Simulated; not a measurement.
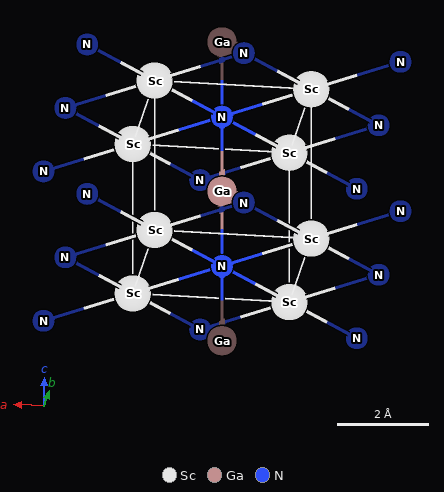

Fig. 1: The structure (ball-and-stick view of the cell of the calculation, seen at an oblique angle; neighbours outside the cell are drawn fainter). Near neighbours in the crystal (not all of them lie inside the picture): Sc has 4 N at 2.48 Å; Ga has 2 N at 1.80 Å; N has 2 Ga at 1.80 Å and 4 Sc at 2.48 Å.

Run report: ScGaN, single-point calculation

The run: single-point calculation of ScGaN (Pmmm, 3 atoms in the cell). Method and program: DFT PBE, scalar-relativistic, plane waves, PAW, no spin polarisation.

The structure was made by a generator, so it may or may not be a known phase.

**Input file**
```yaml
crystal:
  lattice:
    - [3.48539848, 0.0, 0.0]
    - [0.0, 3.52166472, 0.0]
    - [0.0, 0.0, 3.59514379]
  atoms:
    - { symbol: Sc, position: [0.0, 0.0, 0.0] }
    - { symbol: Ga, position: [0.5, 0.5, 0.5] }
    - { symbol: "N", position: [0.5, 0.5, 0.0] }
basis:
  ecutwfc: 420
kpoints:
  mp_grid: { grid: [6, 6, 6] }
hamiltonian:
  xc: pbe
scf:
  occupations: { method: gaussian, width: 0.1 }
  lower_state_search: "off"
output:
  forces: true
  stress: true
  eigenvalues: true
```

Command:
```bash
dft run input.yaml --threads 1 --pin off --max-ram 2560MiB --backend cpu --events-out ev --progress --plain --runs-dir out
```

**Log**
```
Engine: dft, x86_64-unknown-linux-gnu
Pseudopotentials: kind: paw
Pseudopotential: Sc, paw, valence charge 11, recommended cutoff 420 eV (normal), Sc.paw
Pseudopotential: Ga, paw, valence charge 13, recommended cutoff 420 eV (normal), Ga.paw
Pseudopotential: N, paw, valence charge 5, recommended cutoff 420 eV (normal), N.paw
Functional definition: PBE
  parameter kappa = 0.804
  parameter beta = 0.06672455060314922
  exchange = pbe_x(kappa = kappa, mu = beta*pi^2/3)
  correlation = pbe_c(beta = beta)
Crystal: 3 atoms, lattice volume = 44.128 Å³
Basis set: ecut = 420 eV, 865 PW (Γ), exchange–correlation on 48×48×50 points (8 copies of the dense FFT grid, shifted against one another)
Bands: 19, of which v1, the nominal top of the filled ones, is band 15 counted from 1 (14 counted from 0)
Symmetry: 8 space group operations
Space group: Pmmm (ITA 47), of the structure as read, at distance tolerance 3.5e-5 Å
k-points: 64 of 216
Non-local potential: Sc, projectors of the file, l = 0: 3, l = 1: 2, l = 2: 3, l = 3: 1
Non-local potential: Ga, projectors of the file, l = 0: 2, l = 1: 2, l = 2: 3, l = 3: 1
Non-local potential: N, projectors of the file, l = 0: 2, l = 1: 2, l = 2: 1
PAW form: soft (Blöchl's): semilocal exchange-correlation on the pseudo side does not see the compensation charge
PAW one-centre angular grid: Sc, 590 points (default); XC on 64 Gauss nodes
PAW one-centre angular grid: Ga, 590 points (default); XC on 64 Gauss nodes
PAW one-centre angular grid: N, 110 points (default); XC on 64 Gauss nodes
Initial density: superposition of atomic densities (neutral atoms: chi_scale 0, normalization atom), corrected by the library's trained network
Initial wavefunctions: pseudopotential atomic-orbital guess
Functional: x = pbe(κ = 0.804, μ = 0.2195149727645171), c = pbe(β = 0.06672455060314922)
SCF iter   1: F=—  HF=-6303.939261 eV  |F-HF|=—  |Δ(HF+E_count)|=         —  Δρ=1.11e-2  dr2=4.10e-2  ethr=1.77e-3  ⟨swp⟩=5.0  Hψ=4869  notcnv=0
preconditioner: auto → Kerker (q_TF=auto, 2.544 Å⁻¹)  [metal: Δε(μ)=0.035 eV  Ē_g=16.714 eV  σ=0.100 eV  W_gap=0.19  n_scr=18 (ndim 8)  ℏωp=29.0 eV  f_vac=0.000  D(μ)=1.49/eV (n_scr^D=6)]
SCF iter   2: F=—  HF=-6303.931333 eV  |F-HF|=—  |Δ(HF+E_count)|=   7.93e-3  Δρ=5.76e-3  dr2=1.15e-2  ethr=1.41e-4  ⟨swp⟩=2.0  Hψ=1897  notcnv=0  defer=1
SCF iter   3: F=—  HF=-6303.928499 eV  |F-HF|=—  |Δ(HF+E_count)|=   2.83e-3  Δρ=1.08e-3  dr2=7.24e-4  ethr=3.95e-5  ⟨swp⟩=2.4  Hψ=1786  notcnv=0  defer=1
SCF iter   4: F=—  HF=-6303.928365 eV  |F-HF|=—  |Δ(HF+E_count)|=   1.34e-4  Δρ=6.39e-4  dr2=1.60e-4  ethr=2.50e-6  ⟨swp⟩=2.0  Hψ=1871  notcnv=0  defer=1
SCF iter   5: F=—  HF=-6303.928282 eV  |F-HF|=—  |Δ(HF+E_count)|=   8.29e-5  Δρ=2.42e-4  dr2=3.06e-5  ethr=5.52e-7  ⟨swp⟩=2.0  Hψ=1833  notcnv=0  defer=1
SCF iter   6: F=—  HF=-6303.928172 eV  |F-HF|=—  |Δ(HF+E_count)|=   1.10e-4  Δρ=1.25e-4  dr2=9.45e-6  ethr=1.05e-7  ⟨swp⟩=2.0  Hψ=1875  notcnv=0  defer=2
SCF iter   7: F=—  HF=-6303.928170 eV  |F-HF|=—  |Δ(HF+E_count)|=   2.01e-6  Δρ=3.23e-5  dr2=2.77e-7  ethr=3.26e-8  ⟨swp⟩=2.9  Hψ=1912  notcnv=0  defer=2
SCF iter   8: F=-6303.928170 eV  HF=-6303.928170 eV  |F-HF|=2.55e-9  |Δ(HF+E_count)|=   1.24e-7  Δρ=6.74e-6  dr2=1.23e-8  ethr=3.45e-10  ⟨swp⟩=4.9  Hψ=4548  notcnv=0
SCF 1 converged in 8 iterations: F = -6303.928170 eV  dr2 = 1.23e-8
  greatest PAW one-centre occupation: 0.998 electrons in one spin orbital (limit 2), on the Sc atom at site 0 (counted from 0), in its partial waves of l = 0
SCF converged after 8 iterations
Free energy (F): -6303.928170 eV
Harris-Foulkes:  -6303.928170 eV  (|F-HF|=2.55e-9)
Internal energy: -6303.918152 eV  (E = F + TS)
E sigma→0 (E₀):  -6303.923161 eV
Entropy (-TS):   -0.010018 eV (-3.339 meV/atom)
Fermi energy:    11.594455 eV
--- Per-component energies (eV) ---
  E_band       = -159.423785
  E_kinetic    = 508.589862
  E_local      = -2805.133714  (includes V_loc(G=0)·N_el)
  E_nonlocal   = 553.924677
  E_hartree    = 1197.779211
  E_xc         = -234.535632
  E_vxc        = -265.046542  (∫ρ·V_xc dr)
  E_paw        = -3072.141701  (= ΣΔE_a)
  E_vpaw       = -547.316104  (= ΣTr[D̂ρ^β])
  E_aug_tail   = -0.000043  (compensation charges beyond the density's cutoff)
  E_ewald      = -2452.400812
  E_smearing   = -0.010018  (= −TS)
  E_closure    = -0.000000  (closes the sum)
  Σ components = -6303.928170   (vs F -6303.928170, Δ=0.00e0)
--- Forces (eV/Å), atoms counted from 1 ---
  atom   1  Sc    -0.00000000     0.00000000     0.00000000
  atom   2  Ga     0.00000000     0.00000000     0.00000000
  atom   3  N      0.00000000     0.00000000     0.00000000
  max |Σ_I F_I| component: 3.94e-31 eV/Å
--- Stress (GPa, compression-positive) ---
      -14.269915       0.000000       0.000000
        0.000000     -15.224646       0.000000
        0.000000       0.000000      38.046918
  P = ⅓ Tr σ = 2.8508 GPa (28.508 kbar)
--- Band table (eV; the first three rows and the last of 64) ---
  k-point 0: bands = ["-38.5987", "-17.2264", "-17.2243", "-17.0741", "-6.3107", "-3.6104", "-3.5498", "-3.5402", "-3.5387", "-2.3347", "5.3659", "7.1292", "7.7464", "7.8238", "10.8934", "13.3830", "13.4445", "13.6381", "13.6728"]
  k-point 1: bands = ["-38.5972", "-17.2247", "-17.2226", "-17.0961", "-6.0577", "-3.6086", "-3.5615", "-3.5598", "-3.5489", "-2.5422", "3.9339", "7.9465", "8.0219", "8.8537", "10.9945", "13.1553", "13.2165", "13.4006", "13.5648"]
  k-point 2: bands = ["-38.5943", "-17.2212", "-17.2192", "-17.1398", "-5.3398", "-3.6050", "-3.6034", "-3.6015", "-3.5470", "-3.2218", "2.6047", "8.4172", "8.4850", "11.1441", "11.2187", "12.2893", "12.3877", "13.4363", "13.7305"]
  k-point 63: bands = ["-38.5752", "-17.3254", "-17.3147", "-17.1314", "-4.1423", "-4.0832", "-3.6568", "-3.6551", "-3.5919", "-3.5018", "3.8743", "7.5641", "7.5835", "8.8833", "8.8907", "14.1253", "14.3622", "14.4126", "14.7050"]
```

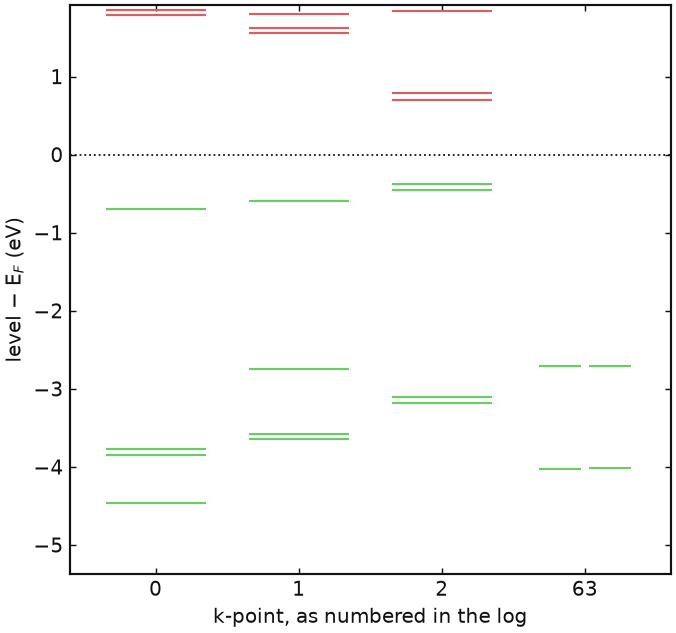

Fig. 2: Kohn–Sham levels near the Fermi level (dotted) at the few k-points that the log prints; levels within 0.02 eV of each other stand side by side. The system is metallic on the full mesh.

**Results in brief**

```json
{"quantity": "outcome", "value": "converged"}
{"quantity": "space group (tolerance 0.01 Å)", "value": "Pmmm (47)"}
{"quantity": "electrons treated", "value": "29"}
{"quantity": "free energy", "value": "−6303.9282 eV"}
{"quantity": "Fermi energy", "value": "11.594 eV"}
{"quantity": "gap on the k-point mesh", "value": "none (metallic)"}
{"quantity": "pressure", "value": "2.85 GPa"}
{"quantity": "largest force (length of the vector)", "value": "under 0.001 eV/Å"}
{"quantity": "hardware", "value": "1 thread of AMD EPYC (Zen 3), 189 GiB of memory available, shared host"}
{"quantity": "wall time", "value": "5.2 s"}
{"quantity": "peak memory", "value": "0.38 GiB"}
```

**Notes**

The cell holds an odd number of electrons but the run has no spin polarisation, so it comes out as a metal.
